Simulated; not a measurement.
Run report: CH$_{6}$LiNSi, geometry relaxation

The run: geometry relaxation of CH$_{6}$LiNSi. Method and program: RKS PBE0-D4/def2-TZVP.

Figures and captions count atoms from 1; the log counts them from 0 in places.

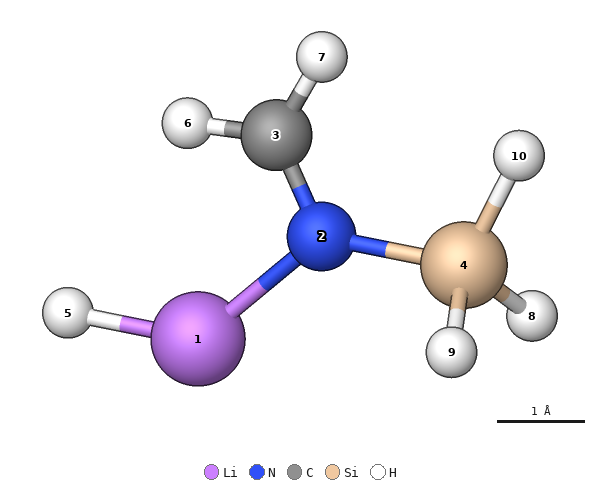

The input geometry (ball-and-stick view, seen at a tilt; atoms are numbered from 1 in the order of the input). Sticks mark near contacts. Bond lengths as drawn: C–H 1.11 to 1.12 Å, C–N 1.28 Å, H–Li 1.64 Å, H–Si 1.50 to 1.51 Å, Li–N 2.03 Å and N–Si 1.79 Å.

## The input
```yaml
crystal:
  periodic: [false, false, false]
  atoms:
    - {symbol: Li, position_ang: [-2.224575, -0.836693, -0.850600]}
    - {symbol: N, position_ang: [-0.387335, -0.407952, -0.104260]}
    - {symbol: C, position_ang: [-0.074321, 0.710594, -0.652583]}
    - {symbol: Si, position_ang: [0.690555, -1.260414, 1.049202]}
    - {symbol: H, position_ang: [-3.209354, -0.056831, -1.902074]}
    - {symbol: H, position_ang: [-0.789134, 1.189368, -1.360839]}
    - {symbol: H, position_ang: [0.889106, 1.241956, -0.457173]}
    - {symbol: H, position_ang: [0.974906, -2.612528, 0.465637]}
    - {symbol: H, position_ang: [-0.071415, -1.408583, 2.332789]}
    - {symbol: H, position_ang: [1.962134, -0.481516, 1.259841]}
basis:
  gaussian: {orbitals: def2-TZVP}
hamiltonian: {xc: pbe0, dispersion: d4}
relax: {f_tol: 0.005, max_steps: 200}
```

Machine: 2 threads of Arm Neoverse V2, 95 GiB of memory available, shared host.

Command:
```bash
dft run in.yaml --threads 2 --pin off --events-out ev --progress --plain --max-ram 4352MiB
```

## What the program printed
```
Functional definition: PBE0
  name "PBE0"
  cite "Adamo & Barone, J. Chem. Phys. 110, 6158 (1999) doi:10.1063/1.478522"
  cite "Perdew, Burke & Ernzerhof, Phys. Rev. Lett. 77, 3865 (1996) doi:10.1103/PhysRevLett.77.3865"
  parent pbe
  parameter a = 0.25
  parameter kappa = 0.804
  parameter beta = 0.06672455060314922
  exchange = (1 - a)*pbe_x(kappa = kappa, mu = beta*pi^2/3) + a*exact_x
  correlation = pbe_c(beta = beta)
996 factors; their error is unknown
mean field evaluation 1: about -10694.7942 eV, gradient 4.9e1 eV
mean field evaluation 2: about -10687.8451 eV, gradient 7.2e1 eV
mean field evaluation 4: about -10699.9789 eV, gradient 5.0e0 eV
mean field evaluation 8: about -10700.0694 eV, gradient 5.4e-2 eV
mean field -10700.06942187 eV, -393.2202984860 hartree, gradient 2.4e-5 eV, S^2 0.000000; 0 other end points of the search recorded, 0 dependent functions left out
the calculation of the forces begins
reference -10700.06946982 eV, -393.2203002482 hartree; 18, 18 occupied and 131, 131 virtual orbitals, 996 factors
relax step   1: F+E_penalty+E_count = -10700.22334758 eV  Δ(F+E_penalty+E_count) = +0.000e0 eV  max|allowed force component| = 7.196e-1 eV/Å  Δτ_max = 0.0000 Å  (26 SCF iters, accepted)
these checks for a lower state are left out or cut short: starts, cluster_reference, orbital_swaps, neighbouring_geometries, increment
996 factors; their error is unknown
mean field evaluation 16: about -10700.0702 eV, gradient 1.9e0 eV
mean field -10700.11057216 eV, -393.2218107315 hartree, gradient 6.5e-6 eV, S^2 0.000000; 0 other end points of the search recorded, 0 dependent functions left out
the calculation of the forces begins
reference -10700.11062010 eV, -393.2218124930 hartree; 18, 18 occupied and 131, 131 virtual orbitals, 996 factors
relax step   2: F+E_penalty+E_count = -10700.26544616 eV  Δ(F+E_penalty+E_count) = -4.210e-2 eV  max|allowed force component| = 2.561e-1 eV/Å  Δτ_max = 0.0396 Å  (32 SCF iters, accepted)
these checks for a lower state are left out or cut short: starts, cluster_reference, orbital_swaps, neighbouring_geometries, increment
996 factors; their error is unknown
mean field -10700.11316449 eV, -393.2219059978 hartree, gradient 6.6e-6 eV, S^2 0.000000; 0 other end points of the search recorded, 0 dependent functions left out
the calculation of the forces begins
reference -10700.11321239 eV, -393.2219077583 hartree; 18, 18 occupied and 131, 131 virtual orbitals, 996 factors
relax step   3: F+E_penalty+E_count = -10700.26857498 eV  Δ(F+E_penalty+E_count) = -3.129e-3 eV  max|allowed force component| = 1.619e-1 eV/Å  Δτ_max = 0.0330 Å  (32 SCF iters, accepted)
these checks for a lower state are left out or cut short: starts, cluster_reference, orbital_swaps, neighbouring_geometries, increment
996 factors; their error is unknown
mean field evaluation 32: about -10700.1132 eV, gradient 3.0e-1 eV
mean field -10700.11335252 eV, -393.2219129076 hartree, gradient 6.7e-6 eV, S^2 0.000000; 0 other end points of the search recorded, 0 dependent functions left out
the calculation of the forces begins
reference -10700.11340042 eV, -393.2219146682 hartree; 18, 18 occupied and 131, 131 virtual orbitals, 996 factors
relax step   4: F+E_penalty+E_count = -10700.26884795 eV  Δ(F+E_penalty+E_count) = -2.730e-4 eV  max|allowed force component| = 1.711e-1 eV/Å  Δτ_max = 0.0075 Å  (33 SCF iters, accepted)
these checks for a lower state are left out or cut short: starts, cluster_reference, orbital_swaps, neighbouring_geometries, increment
996 factors; their error is unknown
mean field -10700.11247999 eV, -393.2218808429 hartree, gradient 7.2e-6 eV, S^2 0.000000; 0 other end points of the search recorded, 0 dependent functions left out
the calculation of the forces begins
reference -10700.11252790 eV, -393.2218826034 hartree; 18, 18 occupied and 131, 131 virtual orbitals, 996 factors
relax step   5: F+E_penalty+E_count = -10700.26818525 eV  Δ(F+E_penalty+E_count) = +6.627e-4 eV  max|allowed force component| = 2.292e-1 eV/Å  Δτ_max = 0.0245 Å  (32 SCF iters, rejected (line search))
these checks for a lower state are left out or cut short: starts, cluster_reference, orbital_swaps, neighbouring_geometries, increment
996 factors; their error is unknown
mean field -10700.11564790 eV, -393.2219972615 hartree, gradient 6.8e-6 eV, S^2 0.000000; 0 other end points of the search recorded, 0 dependent functions left out
the calculation of the forces begins
reference -10700.11569582 eV, -393.2219990226 hartree; 18, 18 occupied and 131, 131 virtual orbitals, 996 factors
relax step   6: F+E_penalty+E_count = -10700.27116277 eV  Δ(F+E_penalty+E_count) = -2.315e-3 eV  max|allowed force component| = 1.948e-2 eV/Å  Δτ_max = 0.0119 Å  (33 SCF iters, accepted)
these checks for a lower state are left out or cut short: starts, cluster_reference, orbital_swaps, neighbouring_geometries, increment
996 factors; their error is unknown
mean field -10700.11593895 eV, -393.2220079573 hartree, gradient 6.7e-6 eV, S^2 0.000000; 0 other end points of the search recorded, 0 dependent functions left out
the calculation of the forces begins
reference -10700.11598694 eV, -393.2220097211 hartree; 18, 18 occupied and 131, 131 virtual orbitals, 996 factors
relax step   7: F+E_penalty+E_count = -10700.27166092 eV  Δ(F+E_penalty+E_count) = -4.982e-4 eV  max|allowed force component| = 8.453e-3 eV/Å  Δτ_max = 0.0459 Å  (33 SCF iters, accepted)
these checks for a lower state are left out or cut short: starts, cluster_reference, orbital_swaps, neighbouring_geometries, increment
996 factors; their error is unknown
mean field evaluation 64: about -10700.1052 eV, gradient 6.8e-6 eV
mean field -10700.10516362 eV, -393.2216119714 hartree, gradient 6.8e-6 eV, S^2 0.000000; 0 other end points of the search recorded, 0 dependent functions left out
the calculation of the forces begins
reference -10700.10521173 eV, -393.2216137391 hartree; 18, 18 occupied and 131, 131 virtual orbitals, 996 factors
relax step   8: F+E_penalty+E_count = -10700.26062918 eV  Δ(F+E_penalty+E_count) = +1.103e-2 eV  max|allowed force component| = 8.433e-1 eV/Å  Δτ_max = 0.0336 Å  (32 SCF iters, rejected (line search))
these checks for a lower state are left out or cut short: starts, cluster_reference, orbital_swaps, neighbouring_geometries, increment
996 factors; their error is unknown
mean field -10700.11599809 eV, -393.2220101306 hartree, gradient 6.3e-6 eV, S^2 0.000000; 0 other end points of the search recorded, 0 dependent functions left out
the calculation of the forces begins
reference -10700.11604611 eV, -393.2220118954 hartree; 18, 18 occupied and 131, 131 virtual orbitals, 996 factors
relax step   9: F+E_penalty+E_count = -10700.27175090 eV  Δ(F+E_penalty+E_count) = -8.998e-5 eV  max|allowed force component| = 2.353e-3 eV/Å  Δτ_max = 0.0166 Å  (32 SCF iters, accepted)
these checks for a lower state are left out or cut short: starts, cluster_reference, orbital_swaps, neighbouring_geometries, increment
996 factors; their error is unknown
mean field -10700.11599261 eV, -393.2220099294 hartree, gradient 6.4e-6 eV, S^2 0.000000; 0 other end points of the search recorded, 0 dependent functions left out
the calculation of the forces begins
reference -10700.11604065 eV, -393.2220116948 hartree; 18, 18 occupied and 131, 131 virtual orbitals, 996 factors
relax step  10: F+E_penalty+E_count = -10700.27177147 eV  Δ(F+E_penalty+E_count) = -2.057e-5 eV  max|allowed force component| = 1.636e-3 eV/Å  Δτ_max = 0.0127 Å  (32 SCF iters, accepted)
```

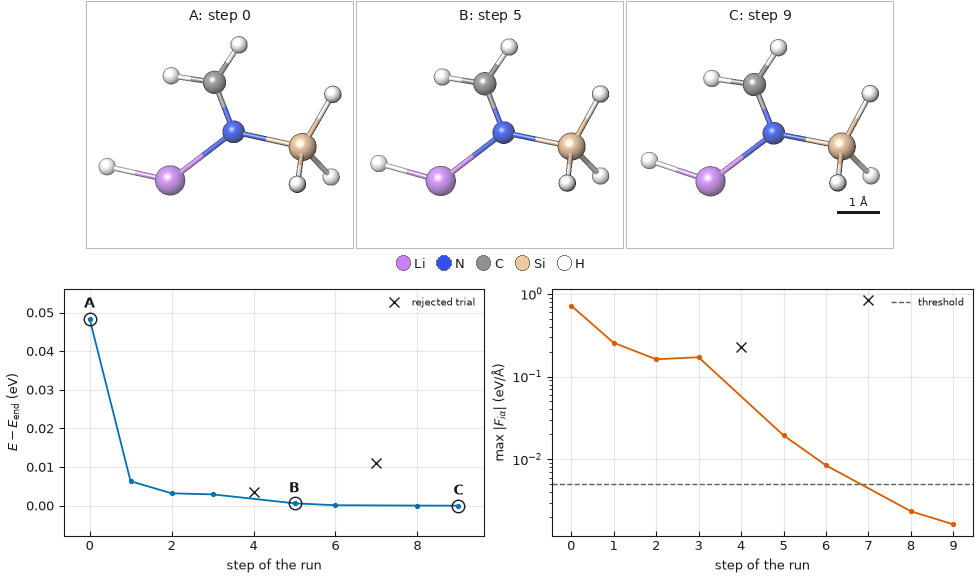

Frames of the relaxation (ball-and-stick view, seen at a tilt) above the curves, on which the letters mark them (the first geometry is step 0 here and step 1 in the log).

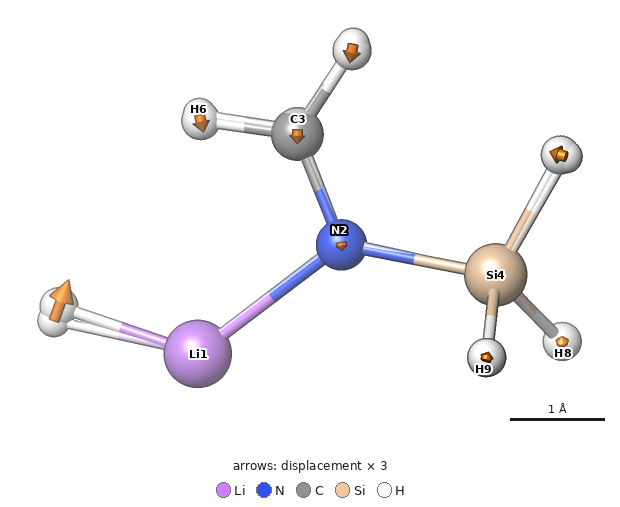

Start (faint) and end (solid) with the displacements as orange arrows, magnified 3 times (ball-and-stick view, seen at a tilt). The two geometries are laid on each other by the best rigid fit. The energy falls by 0.048 eV in 9 geometry steps. Largest force component: 0.72 eV/Å at the start, 0.0016 eV/Å at the end. The line search rejected the trial steps at points 4, 7 (counted from 0) and went back. H5 moves most after the best rigid fit: 0.16 Å. By element the largest moves are H 0.16 Å, C 0.05 Å, N 0.03 Å, Si 0.02 Å, Li 0.02 Å. Distances before and after: N2–Si4 1.794 → 1.761 Å, C3–H7 1.117 → 1.098 Å, C3–H6 1.114 → 1.095 Å, Si4–H10 1.506 → 1.488 Å. Among the angles that change: N2–Li1–H5 132.8° → 126.9°. (Atoms are counted from 1 in the order of the input.)

```
996 factors; their error is unknown
mean field -10700.11599261 eV, -393.2220099294 hartree, gradient 6.5e-5 eV, S^2 0.000000; 1 other end points of the search recorded, 0 dependent functions left out
the calculation of the forces begins
reference -10700.11604065 eV, -393.2220116948 hartree; 18, 18 occupied and 131, 131 virtual orbitals, 996 factors
Total energy: -10700.27181951 eV, -393.2277364624 hartree
Atom 0 at    -2.229053    -0.856311    -0.840766 Å, force     0.000167     0.000659    -0.000442 eV/Å
Atom 1 at    -0.402445    -0.436435    -0.093261 Å, force    -0.001103    -0.000218    -0.000833 eV/Å
Atom 2 at    -0.105879     0.668019    -0.641508 Å, force     0.000437    -0.001480     0.001635 eV/Å
Atom 3 at     0.682981    -1.244210     1.034618 Å, force     0.000680    -0.000129     0.000592 eV/Å
Atom 4 at    -3.084137     0.044173    -1.899527 Å, force    -0.000073    -0.000330     0.000142 eV/Å
Atom 5 at    -0.814105     1.131714    -1.336690 Å, force     0.000151     0.000700    -0.000246 eV/Å
Atom 6 at     0.840828     1.191084    -0.450848 Å, force    -0.000115     0.000816    -0.000743 eV/Å
Atom 7 at     0.989044    -2.581663     0.474021 Å, force     0.000005     0.000199     0.000333 eV/Å
Atom 8 at    -0.042403    -1.392085     2.318628 Å, force     0.000431     0.000071    -0.000252 eV/Å
Atom 9 at     1.925738    -0.446886     1.215273 Å, force    -0.000581    -0.000287    -0.000187 eV/Å
Dipole moment:     1.084469    -0.304093     0.801443 e Å
```

## Trajectory as extended XYZ (Å, eV, eV/Å), 10 frames, from step=1 to step=10
```
10
Properties=species:S:1:pos:R:3:forces:R:3 step=1 energy=-10700.22335
Li   -2.2246   -0.8367   -0.8506    0.0172   0.0256  -0.0071
N    -0.3873   -0.4080   -0.1043    0.5934   0.7196  -0.1353
C    -0.0743    0.7106   -0.6526   -0.1371  -0.5261   0.2705
Si    0.6906   -1.2604    1.0492   -0.2046   0.2185  -0.2514
H    -3.2094   -0.0568   -1.9021    0.0462  -0.0083   0.0310
H    -0.7891    1.1894   -1.3608    0.3963  -0.2773   0.3983
H     0.8891    1.2420   -0.4572   -0.5316  -0.3298  -0.0862
H     0.9749   -2.6125    0.4656   -0.0603   0.3024   0.1209
H    -0.0714   -1.4086    2.3328    0.1676   0.0418  -0.2861
H     1.9621   -0.4815    1.2598   -0.2871  -0.1664  -0.0546
10
Properties=species:S:1:pos:R:3:forces:R:3 step=2 energy=-10700.26545
Li   -2.2208   -0.8408   -0.8458    0.0118  -0.0056   0.0100
N    -0.3915   -0.4139   -0.1022    0.2561   0.0053   0.1501
C    -0.0799    0.6924   -0.6416   -0.0287  -0.0366  -0.0312
Si    0.6869   -1.2487    1.0396   -0.2061   0.1207  -0.1902
H    -3.1751   -0.0381   -1.8953    0.0131   0.0098   0.0005
H    -0.7820    1.1666   -1.3437    0.1179  -0.0495   0.1126
H     0.8738    1.2112   -0.4464   -0.1475  -0.0802  -0.0179
H     0.9720   -2.5868    0.4608   -0.0005   0.0624   0.0402
H    -0.0656   -1.3932    2.3124    0.0530   0.0018  -0.0531
H     1.9429   -0.4712    1.2421   -0.0690  -0.0280  -0.0209
10
Properties=species:S:1:pos:R:3:forces:R:3 step=3 energy=-10700.26858
Li   -2.2177   -0.8499   -0.8400   -0.0045  -0.0042   0.0003
N    -0.3921   -0.4203   -0.1017    0.0660  -0.1049   0.0206
C    -0.0777    0.6779   -0.6495   -0.1376   0.1619   0.1502
Si    0.6785   -1.2448    1.0331   -0.0394   0.0267  -0.0605
H    -3.1469   -0.0215   -1.8913    0.0050   0.0096  -0.0011
H    -0.7858    1.1644   -1.3282    0.0344  -0.0387  -0.0815
H     0.8637    1.2021   -0.4416    0.0593  -0.0395  -0.0483
H     0.9721   -2.5805    0.4647    0.0069  -0.0185   0.0048
H    -0.0606   -1.3882    2.3086   -0.0053  -0.0036   0.0125
H     1.9270   -0.4617    1.2258    0.0151   0.0112   0.0030
10
Properties=species:S:1:pos:R:3:forces:R:3 step=4 energy=-10700.26885
Li   -2.2172   -0.8504   -0.8394   -0.0206  -0.0094  -0.0052
N    -0.3970   -0.4237   -0.1021    0.0815  -0.0786   0.0189
C    -0.0809    0.6751   -0.6481   -0.0970   0.1711   0.1421
Si    0.6782   -1.2435    1.0321   -0.0499   0.0104  -0.0545
H    -3.1416   -0.0177   -1.8908    0.0014   0.0107  -0.0040
H    -0.7837    1.1660   -1.3291    0.0179  -0.0581  -0.0689
H     0.8627    1.1955   -0.4382    0.0476  -0.0368  -0.0487
H     0.9737   -2.5796    0.4653    0.0096  -0.0184   0.0050
H    -0.0587   -1.3874    2.3088   -0.0031  -0.0030   0.0145
H     1.9250   -0.4569    1.2214    0.0127   0.0122   0.0009
10
Properties=species:S:1:pos:R:3:forces:R:3 step=5 energy=-10700.26819 accepted=F
Li   -2.2207   -0.8539   -0.8346   -0.0043   0.0038  -0.0041
N    -0.3946   -0.4216   -0.0948   -0.1407  -0.0616   0.0318
C    -0.0911    0.6841   -0.6308    0.0473  -0.0523  -0.2292
Si    0.6739   -1.2439    1.0293    0.0795  -0.0107   0.0726
H    -3.1265   -0.0023   -1.8894    0.0062   0.0031  -0.0013
H    -0.7814    1.1450   -1.3415   -0.0871   0.0804   0.0093
H     0.8609    1.1935   -0.4493    0.0719   0.0730   0.0876
H     0.9799   -2.5761    0.4642   -0.0008  -0.0488  -0.0275
H    -0.0548   -1.3949    2.3075   -0.0340  -0.0117   0.0455
H     1.9149   -0.4525    1.2194    0.0618   0.0247   0.0153
10
Properties=species:S:1:pos:R:3:forces:R:3 step=6 energy=-10700.27116
Li   -2.2206   -0.8518   -0.8387   -0.0060  -0.0022  -0.0019
N    -0.3957   -0.4231   -0.0988    0.0165  -0.0103   0.0164
C    -0.0870    0.6807   -0.6401   -0.0151   0.0195  -0.0163
Si    0.6783   -1.2441    1.0320   -0.0095   0.0058  -0.0100
H    -3.1359   -0.0097   -1.8921    0.0052   0.0070  -0.0016
H    -0.7856    1.1568   -1.3364   -0.0018  -0.0098   0.0019
H     0.8625    1.1965   -0.4440    0.0029  -0.0055   0.0050
H     0.9766   -2.5804    0.4656    0.0025  -0.0054   0.0005
H    -0.0570   -1.3914    2.3100   -0.0002  -0.0018   0.0052
H     1.9248   -0.4560    1.2226    0.0056   0.0028   0.0008
10
Properties=species:S:1:pos:R:3:forces:R:3 step=7 energy=-10700.27166
Li   -2.2271   -0.8567   -0.8388    0.0044   0.0013   0.0014
N    -0.3999   -0.4306   -0.0958    0.0012  -0.0067   0.0037
C    -0.0979    0.6735   -0.6410   -0.0071   0.0079  -0.0085
Si    0.6806   -1.2439    1.0330    0.0033   0.0018   0.0021
H    -3.1035    0.0225   -1.8958   -0.0003   0.0044  -0.0030
H    -0.8019    1.1422   -1.3371    0.0019  -0.0030   0.0034
H     0.8502    1.1932   -0.4472   -0.0034  -0.0022  -0.0009
H     0.9837   -2.5810    0.4702    0.0005  -0.0007   0.0005
H    -0.0487   -1.3917    2.3147    0.0007  -0.0009   0.0013
H     1.9250   -0.4501    1.2178   -0.0012  -0.0018   0.0000
10
Properties=species:S:1:pos:R:3:forces:R:3 step=8 energy=-10700.26063 accepted=F
Li   -2.2269   -0.8567   -0.8416   -0.0534   0.0421  -0.0649
N    -0.3971   -0.4476   -0.0959    0.0396   0.7829  -0.3502
C    -0.1122    0.6725   -0.6473    0.2407  -0.8433   0.6135
Si    0.6909   -1.2355    1.0403   -0.1220  -0.2452  -0.0556
H    -3.0986    0.0516   -1.9117    0.0641  -0.0547   0.0739
H    -0.8161    1.1326   -1.3334   -0.2164   0.1027  -0.1971
H     0.8395    1.1869   -0.4504   -0.0871   0.0448  -0.0454
H     0.9863   -2.5771    0.4777    0.0292   0.0281   0.0270
H    -0.0395   -1.3966    2.3218    0.0200   0.0475  -0.0172
H     1.9342   -0.4528    1.2205    0.0853   0.0952   0.0159
10
Properties=species:S:1:pos:R:3:forces:R:3 step=9 energy=-10700.27175
Li   -2.2283   -0.8566   -0.8398    0.0014   0.0017  -0.0006
N    -0.4013   -0.4339   -0.0945    0.0000  -0.0021   0.0005
C    -0.1025    0.6705   -0.6414   -0.0003  -0.0017   0.0013
Si    0.6820   -1.2440    1.0339    0.0015  -0.0012   0.0024
H    -3.0927    0.0349   -1.8980    0.0008   0.0010  -0.0002
H    -0.8088    1.1362   -1.3370   -0.0004   0.0007  -0.0003
H     0.8449    1.1920   -0.4492   -0.0023   0.0008  -0.0021
H     0.9868   -2.5814    0.4725   -0.0001   0.0009   0.0001
H    -0.0451   -1.3920    2.3169    0.0005   0.0002  -0.0004
H     1.9256   -0.4484    1.2166   -0.0011  -0.0003  -0.0007
10
Properties=species:S:1:pos:R:3:forces:R:3 step=10 energy=-10700.27177
Li   -2.2291   -0.8563   -0.8408    0.0002   0.0007  -0.0004
N    -0.4024   -0.4364   -0.0933   -0.0011  -0.0002  -0.0008
C    -0.1059    0.6680   -0.6415    0.0004  -0.0015   0.0016
Si    0.6830   -1.2442    1.0346    0.0007  -0.0001   0.0006
H    -3.0841    0.0442   -1.8995   -0.0001  -0.0003   0.0001
H    -0.8141    1.1317   -1.3367    0.0002   0.0007  -0.0002
H     0.8408    1.1911   -0.4508   -0.0001   0.0008  -0.0007
H     0.9890   -2.5817    0.4740    0.0000   0.0002   0.0003
H    -0.0424   -1.3921    2.3186    0.0004   0.0001  -0.0003
H     1.9257   -0.4469    1.2153   -0.0006  -0.0003  -0.0002
```

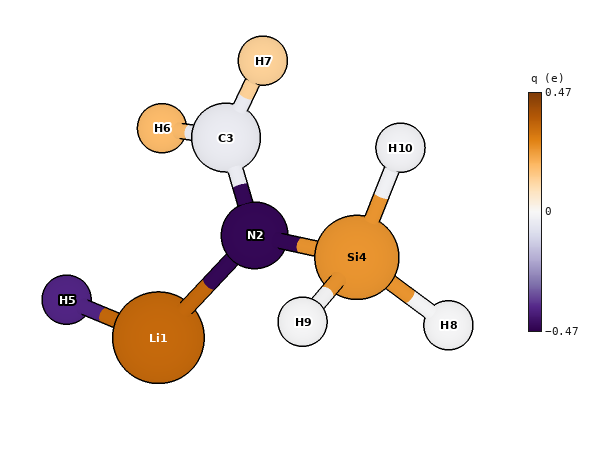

Mulliken charges, as the colour of each atom (ball-and-stick view, seen at a tilt; atoms are numbered from 1 in the order of the input). By element: Li +0.34, N −0.45, C −0.04, Si +0.25 and H −0.38 to +0.18 e.

## Key numbers

```tsv
quantity	value
outcome	converged
total energy	−10700.2718 eV
mean-field energy	−10700.1160 eV
dispersion energy	−0.1558 eV
SCF solution under orbital rotations	stable
largest force (length of the vector) at the end	0.002 eV/Å
dipole moment	6.64 D
wall time	33 s (CPU time 63 s)
peak memory	0.29 GiB
```
